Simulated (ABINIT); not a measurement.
## Dielectric calculation of PbSe (part 1 of 2)

System: PbSe (Fm-3m, 2 atoms in the cell).
Method: Kohn-Sham DFT of a periodic cell, PBE, PseudoDojo NC SR PBE v0.4.1 standard, no spin polarisation (ABINIT 10.8.3).

The structure derives from an entry of the Crystallography Open Database.

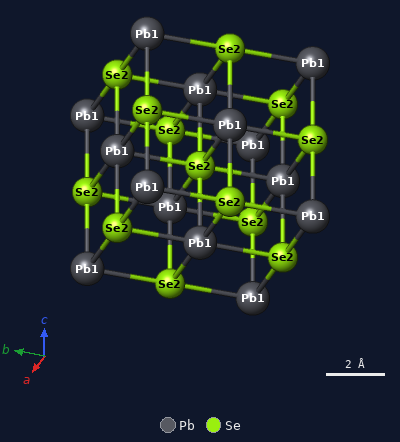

Figure 1. The input geometry (ball-and-stick view of the cell 4 times as large as that of the calculation, set on its symmetry axes, seen at an oblique angle; atoms are numbered from 1 in the order of the input). An atom can appear more than once, as a periodic image.

## The input
```
# Datasets
ndtset 3

# Pseudopotentials
pp_dirpath "./"
pseudos "Pb.upf, Se.upf"

# Structure
acell 8.1795146323 8.1795146323 8.1795146323
rprim
     0.0000000000     0.7071067812     0.7071067812
     0.7071067812     0.0000000000     0.7071067812
     0.7071067812     0.7071067812     0.0000000000
ntypat 2
znucl 82 34
natom 2
typat 1 2
xred
            0.0            0.0            0.0
            1/2            1/2            1/2

# Plane-wave basis
ecut 1088.455450 eV

# k points
ngkpt 4 4 4
nshiftk 4
shiftk
     0.5000000000     0.5000000000     0.5000000000
     0.5000000000     0.0000000000     0.0000000000
     0.0000000000     0.5000000000     0.0000000000
     0.0000000000     0.0000000000     0.5000000000

# Exchange and correlation
ixc 11

# Bands and occupations
nband 15
occopt 1

# SCF cycle
nstep 80
diemac 6.0

# Output
prteig 0
prtebands 0
prtwf 0
prtden 0
prtpot 0

# Dataset 1: ground state
kptopt1 1
tolvrs1 1.0e-15
prtwf1 1

# Dataset 2: derivatives of the wave functions by k
iscf2 -3
rfelfd2 2
rfdir2 1 1 1
getwfk2 1
kptopt2 2
nqpt2 1
qpt2 0.0 0.0 0.0
tolwfr2 1.0e-18
prtwf2 1

# Dataset 3: response at q = 0 to electric field
rfelfd3 3
rfdir3 1 1 1
getwfk3 1
getddk3 2
kptopt3 2
nqpt3 1
qpt3 0.0 0.0 0.0
tolvrs3 1.0e-8
```

## File mrgddb.in
```
merged_DDB
PbSe
2
runo_DS1_DDB
runo_DS3_DDB
```

## File anaddb.abi
```
ddb_filepath "merged_DDB"
output_file "anaddb.abo"
outdata_prefix "ana"
asr 2
chneut 1
dipdip 1
dieflag 2
enunit 0
```

Hardware: 4 threads of Arm Neoverse V1, 24 GiB of memory available, shared host.

Launch command:
```bash
mpirun --bind-to none -np 4 abinit run.abi > log 2>&1
mrgddb < mrgddb.in > mrgddb.log 2>&1
anaddb anaddb.abi > anaddb.log 2>&1
```

## What the program printed
```
.Version 10.8.3 of ABINIT
 DATASET    1 : space group Fm -3 m (#225); Bravais cF (face-center cubic)
================================================================================
 Values of the parameters that define the memory need for DATASET  1.
     intxc =       0    ionmov =       0      iscf =       7    lmnmax =       6
     lnmax =       6     mgfft =      48  mpssoang =       3    mqgrid =    3001
     natom =       2  nloc_mem =       1    nspden =       1   nspinor =       1
    nsppol =       1      nsym =      48    n1xccc =    2501    ntypat =       2
    occopt =       1   xclevel =       2
       mpw =        4690          nfft =      110592          nkpt =          10
================================================================================
================================================================================

 DATASET    2 : space group Fm -3 m (#225); Bravais cF (face-center cubic)
================================================================================
 Values of the parameters that define the memory need for DATASET  2 (RF).
     intxc =       0      iscf =      -3    lmnmax =       6     lnmax =       6
     mgfft =      48  mpssoang =       3    mqgrid =    3001     natom =       2
  nloc_mem =       1    nspden =       1   nspinor =       1    nsppol =       1
      nsym =      48    n1xccc =    2501    ntypat =       2    occopt =       1
   xclevel =       2
      nfft =      110592          nkpt =         128
================================================================================
================================================================================

 DATASET    3 : space group Fm -3 m (#225); Bravais cF (face-center cubic)
================================================================================
 Values of the parameters that define the memory need for DATASET  3 (RF).
     intxc =       0      iscf =       7    lmnmax =       6     lnmax =       6
     mgfft =      48  mpssoang =       3    mqgrid =    3001     natom =       2
  nloc_mem =       1    nspden =       1   nspinor =       1    nsppol =       1
      nsym =      48    n1xccc =    2501    ntypat =       2    occopt =       1
   xclevel =       2
      nfft =      110592          nkpt =         128
================================================================================
================================================================================

--------------------------------------------------------------------------------
------------- Echo of variables that govern the present computation ------------
--------------------------------------------------------------------------------
 -outvars: echo values of preprocessed input variables --------
            acell      8.1795146323E+00  8.1795146323E+00  8.1795146323E+00 Bohr
              amu      2.07200000E+02  7.89600000E+01
           diemac      6.00000000E+00
             ecut      4.00000000E+01 Hartree
           getddk1          0
           getddk2          0
           getddk3          2
           getwfk1          0
           getwfk2          1
           getwfk3          1
             iscf1          7
             iscf2         -3
             iscf3          7
              ixc          11
           jdtset        1    2    3
                       outvar_i_n : Printing only first  50 k-points.
           kptopt1          1
           kptopt2          2
           kptopt3          2
         kptrlatt        4   -4    4     -4    4    4     -4   -4    4
          kptrlen      4.62703221E+01
            natom           2
            nband1         15
            nband2         15
            nband3         15
           ndtset           3
            ngfft          48      48      48
             nkpt1         10
             nkpt2        128
             nkpt3        128
             nqpt1          0
             nqpt2          1
             nqpt3          1
            nstep          80
             nsym          48
           ntypat           2
        optdriver1          0
        optdriver2          1
        optdriver3          1
           prtden           0
        prtebands           0
           prteig           0
            prtwf1          1
            prtwf2          1
            prtwf3          0
           rfelfd1          0
           rfelfd2          2
           rfelfd3          3
            rprim      0.0000000000E+00  7.0710678120E-01  7.0710678120E-01
                       7.0710678120E-01  0.0000000000E+00  7.0710678120E-01
                       7.0710678120E-01  7.0710678120E-01  0.0000000000E+00
           shiftk      5.00000000E-01  5.00000000E-01  5.00000000E-01
          spgroup         225
           tolvrs1     1.00000000E-15
           tolvrs2     0.00000000E+00
           tolvrs3     1.00000000E-08
           tolwfr1     0.00000000E+00
           tolwfr2     1.00000000E-18
           tolwfr3     0.00000000E+00
            typat      1  2
                       outvars : Printing only first  50 k-points.
           xangst      0.0000000000E+00  0.0000000000E+00  0.0000000000E+00
                       3.0606499980E+00  3.0606499980E+00  3.0606499980E+00
            xcart      0.0000000000E+00  0.0000000000E+00  0.0000000000E+00
                       5.7837902634E+00  5.7837902634E+00  5.7837902634E+00
             xred      0.0000000000E+00  0.0000000000E+00  0.0000000000E+00
                       5.0000000000E-01  5.0000000000E-01  5.0000000000E-01
            znucl       82.00000   34.00000

================================================================================

 chkinp: Checking input parameters for consistency, jdtset=   1.

 chkinp: Checking input parameters for consistency, jdtset=   2.

 chkinp: Checking input parameters for consistency, jdtset=   3.

================================================================================
== DATASET  1 ==================================================================

--- !DatasetInfo
iteration_state: {dtset: 1, }
dimensions: {natom: 2, nkpt: 10, mband: 15, nsppol: 1, nspinor: 1, nspden: 1, mpw: 4690, }
cutoff_energies: {ecut:  40.0, pawecutdg:  -1.0, }
electrons: {nelect:   3.00000000E+01, charge:   0.00000000E+00, occopt:   1.00000000E+00, tsmear:   1.00000000E-02, }
meta: {optdriver: 0, ionmov: 0, optcell: 0, iscf: 7, paral_kgb: 0, }
...

 Exchange-correlation functional for the present dataset will be:
  GGA: Perdew-Burke-Ernzerhof functional - ixc=11
  J.P.Perdew, K.Burke, M.Ernzerhof, PRL 77, 3865 (1996)

 Real(R)+Recip(G) space primitive vectors, cartesian coordinates (Bohr,Bohr^-1):
 R(1)=  0.0000000  5.7837903  5.7837903  G(1)= -0.0864485  0.0864485  0.0864485
 R(2)=  5.7837903  0.0000000  5.7837903  G(2)=  0.0864485 -0.0864485  0.0864485
 R(3)=  5.7837903  5.7837903  0.0000000  G(3)=  0.0864485  0.0864485 -0.0864485
 Unit cell volume ucvol=  3.8696136E+02 bohr^3
 Angles (23,13,12)=  6.00000000E+01  6.00000000E+01  6.00000000E+01 degrees

 getcut: wavevector=  0.0000  0.0000  0.0000  ngfft=  48  48  48
         ecut(hartree)=     40.000   => boxcut(ratio)=   2.06119

--- Pseudopotential description ------------------------------------------------
- pspini: atom type   1  psp file is ./Pb.upf
  82.00000  14.00000  171031                  znucl, zion, pspdat
12 -101130 2 -1 1678                          pspcod,pspxc,lmax,lloc,mmax
     nproj     2     2     2

- pspini: atom type   2  psp file is ./Se.upf
  34.00000  16.00000  171031                  znucl, zion, pspdat
12 -101130 2 -1 1214                          pspcod,pspxc,lmax,lloc,mmax
     nproj     2     2     2

   2.22150951E+03                                ecore*ucvol(ha*bohr**3)
--------------------------------------------------------------------------------

================================================================================

--- !BeginCycle
iteration_state: {dtset: 1, }
solver: {iscf: 7, nstep: 80, nline: 4, wfoptalg: 0, }
tolerances: {tolvrs: 1.00E-15, }
...

     iter   Etot(hartree)      deltaE(h)  residm     vres2
 ETOT  1  -188.00322788212    -1.880E+02 1.356E+00 1.213E+03
 ETOT  2  -191.53084571262    -3.528E+00 2.027E-02 1.202E+03
 ETOT  3  -191.64094079305    -1.101E-01 1.461E-03 1.985E+02
 ETOT  4  -191.65580494642    -1.486E-02 7.087E-05 4.875E+01
 ETOT  5  -191.65861479153    -2.810E-03 1.964E-05 1.434E+01
 ETOT  6  -191.66006865918    -1.454E-03 1.896E-05 1.355E-01
 ETOT  7  -191.66007964460    -1.099E-05 3.798E-07 2.642E-02
 ETOT  8  -191.66008239532    -2.751E-06 1.537E-07 2.602E-05
 ETOT  9  -191.66008240377    -8.444E-09 3.560E-09 3.446E-06
 ETOT 10  -191.66008240440    -6.299E-10 1.016E-09 3.568E-08
 ETOT 11  -191.66008240442    -2.083E-11 2.804E-11 1.921E-10
 ETOT 12  -191.66008240442    -1.705E-13 8.393E-12 2.611E-10
 ETOT 13  -191.66008240443    -1.245E-11 2.400E-13 7.264E-12
 ETOT 14  -191.66008240442     1.162E-11 7.252E-14 9.086E-14
 ETOT 15  -191.66008240443    -1.080E-11 2.285E-15 1.981E-15
 ETOT 16  -191.66008240443     1.080E-12 6.620E-16 1.120E-14
 ETOT 17  -191.66008240443    -2.245E-12 2.057E-17 2.879E-16

 At SCF step   17       vres2   =  2.88E-16 < tolvrs=  1.00E-15 =>converged.

 Cartesian components of stress tensor (hartree/bohr^3)
  sigma(1 1)= -7.59584606E-05  sigma(3 2)=  0.00000000E+00
  sigma(2 2)= -7.59584606E-05  sigma(3 1)=  0.00000000E+00
  sigma(3 3)= -7.59584606E-05  sigma(2 1)=  0.00000000E+00

--- !ResultsGS
iteration_state: {dtset: 1, }
comment   : Summary of ground state results
lattice_vectors:
- [  0.0000000,   5.7837903,   5.7837903, ]
- [  5.7837903,   0.0000000,   5.7837903, ]
- [  5.7837903,   5.7837903,   0.0000000, ]
lattice_lengths: [   8.17951,    8.17951,    8.17951, ]
lattice_angles: [ 60.000,  60.000,  60.000, ] # degrees, (23, 13, 12)
lattice_volume:   3.8696136E+02
convergence: {deltae: -2.245E-12, res2:  2.879E-16, residm:  2.057E-17, diffor: null, }
etotal    :  -1.91660082E+02
entropy   :   0.00000000E+00
fermie    :   1.40903615E-01
cartesian_stress_tensor: # hartree/bohr^3
- [ -7.59584606E-05,   0.00000000E+00,   0.00000000E+00, ]
- [  0.00000000E+00,  -7.59584606E-05,   0.00000000E+00, ]
- [  0.00000000E+00,   0.00000000E+00,  -7.59584606E-05, ]
pressure_GPa:   2.2348E+00
xred      :
- [  0.0000E+00,   0.0000E+00,   0.0000E+00, Pb]
- [  5.0000E-01,   5.0000E-01,   5.0000E-01, Se]
cartesian_forces: # hartree/bohr
- [ -0.00000000E+00,  -0.00000000E+00,  -0.00000000E+00, ]
- [ -0.00000000E+00,  -0.00000000E+00,  -0.00000000E+00, ]
force_length_stats: {min:   0.00000000E+00, max:   0.00000000E+00, mean:   0.00000000E+00, }
...

 Integrated electronic density in atomic spheres:
 ------------------------------------------------
 Atom  Sphere_radius  Integrated_density
    1        2.00000         10.06378244
    2        2.00000         13.22375448
================================================================================

 ----iterations are completed or convergence reached----

 Mean square residual over all n,k,spin=   13.873E-20; max=  20.567E-18
 reduced coordinates (array xred) for    2 atoms
       0.000000000000      0.000000000000      0.000000000000
       0.500000000000      0.500000000000      0.500000000000
 rms dE/dt=  0.0000E+00; max dE/dt=  0.0000E+00; dE/dt below (all hartree)
    1       0.000000000000      0.000000000000      0.000000000000
    2       0.000000000000      0.000000000000      0.000000000000

 cartesian coordinates (angstrom) at end:
    1      0.00000000000000     0.00000000000000     0.00000000000000
    2      3.06064999797024     3.06064999797024     3.06064999797024

 cartesian forces (hartree/bohr) at end:
    1     -0.00000000000000    -0.00000000000000    -0.00000000000000
    2     -0.00000000000000    -0.00000000000000    -0.00000000000000
 frms,max,avg= 0.0000000E+00 0.0000000E+00   0.000E+00  0.000E+00  0.000E+00 h/b

 cartesian forces (eV/Angstrom) at end:
    1     -0.00000000000000    -0.00000000000000    -0.00000000000000
    2     -0.00000000000000    -0.00000000000000    -0.00000000000000
 frms,max,avg= 0.0000000E+00 0.0000000E+00   0.000E+00  0.000E+00  0.000E+00 e/A
 length scales=  8.179514632300  8.179514632300  8.179514632300 bohr
              =  4.328412736724  4.328412736724  4.328412736724 angstroms
 Fermi (or HOMO) energy (hartree) =   0.14090   Average Vxc (hartree)=  -0.36762
 Eigenvalues (hartree) for nkpt=  10  k points:
 kpt#   1, nband= 15, wtk=  0.09375, kpt= -0.1250 -0.2500  0.0000 (reduced coord)
  -1.57988   -1.57988   -1.57980   -1.57980   -1.57980   -0.46146   -0.46091   -0.46071
  -0.46032   -0.46010   -0.32672   -0.11211    0.07597    0.07842    0.12795
 prteigrs : prtvol=0 or 1, do not print more k-points.

--- !EnergyTerms
iteration_state     : {dtset: 1, }
comment             : Components of total free energy in Hartree
kinetic             :  1.12956081822781E+02
hartree             :  5.00157909444454E+01
xc                  : -4.42128483894059E+01
Ewald energy        : -1.10678200336195E+02
psp_core            :  5.74090780888659E+00
local_psp           : -1.37966169367432E+02
non_local_psp       : -6.75156448875090E+01
total_energy        : -1.91660082404429E+02
total_energy_eV     : -5.21533653024346E+03
band_energy         : -2.08648935512968E+01
...

 Cartesian components of stress tensor (hartree/bohr^3)
  sigma(1 1)= -7.59584606E-05  sigma(3 2)=  0.00000000E+00
  sigma(2 2)= -7.59584606E-05  sigma(3 1)=  0.00000000E+00
  sigma(3 3)= -7.59584606E-05  sigma(2 1)=  0.00000000E+00

-Cartesian components of stress tensor (GPa)         [Pressure=  2.2348E+00 GPa]
- sigma(1 1)= -2.23477507E+00  sigma(3 2)=  0.00000000E+00
- sigma(2 2)= -2.23477507E+00  sigma(3 1)=  0.00000000E+00
- sigma(3 3)= -2.23477507E+00  sigma(2 1)=  0.00000000E+00

================================================================================
== DATASET  2 ==================================================================

--- !DatasetInfo
iteration_state: {dtset: 2, }
dimensions: {natom: 2, nkpt: 128, mband: 15, nsppol: 1, nspinor: 1, nspden: 1, mpw: 4690, }
cutoff_energies: {ecut:  40.0, pawecutdg:  -1.0, }
electrons: {nelect:   3.00000000E+01, charge:   0.00000000E+00, occopt:   1.00000000E+00, tsmear:   1.00000000E-02, }
meta: {optdriver: 1, rfelfd: 2, }
...

 mkfilename : getwfk/=0, take file _WFK from output of DATASET   1.

 Exchange-correlation functional for the present dataset will be:
  GGA: Perdew-Burke-Ernzerhof functional - ixc=11
  J.P.Perdew, K.Burke, M.Ernzerhof, PRL 77, 3865 (1996)

 Real(R)+Recip(G) space primitive vectors, cartesian coordinates (Bohr,Bohr^-1):
 R(1)=  0.0000000  5.7837903  5.7837903  G(1)= -0.0864485  0.0864485  0.0864485
 R(2)=  5.7837903  0.0000000  5.7837903  G(2)=  0.0864485 -0.0864485  0.0864485
 R(3)=  5.7837903  5.7837903  0.0000000  G(3)=  0.0864485  0.0864485 -0.0864485
 Unit cell volume ucvol=  3.8696136E+02 bohr^3
 Angles (23,13,12)=  6.00000000E+01  6.00000000E+01  6.00000000E+01 degrees
 setup1 : take into account q-point for computing boxcut.

 getcut: wavevector=  0.0000  0.0000  0.0000  ngfft=  48  48  48
         ecut(hartree)=     40.000   => boxcut(ratio)=   2.06119
--------------------------------------------------------------------------------

 ==>  initialize data related to q vector <==
```
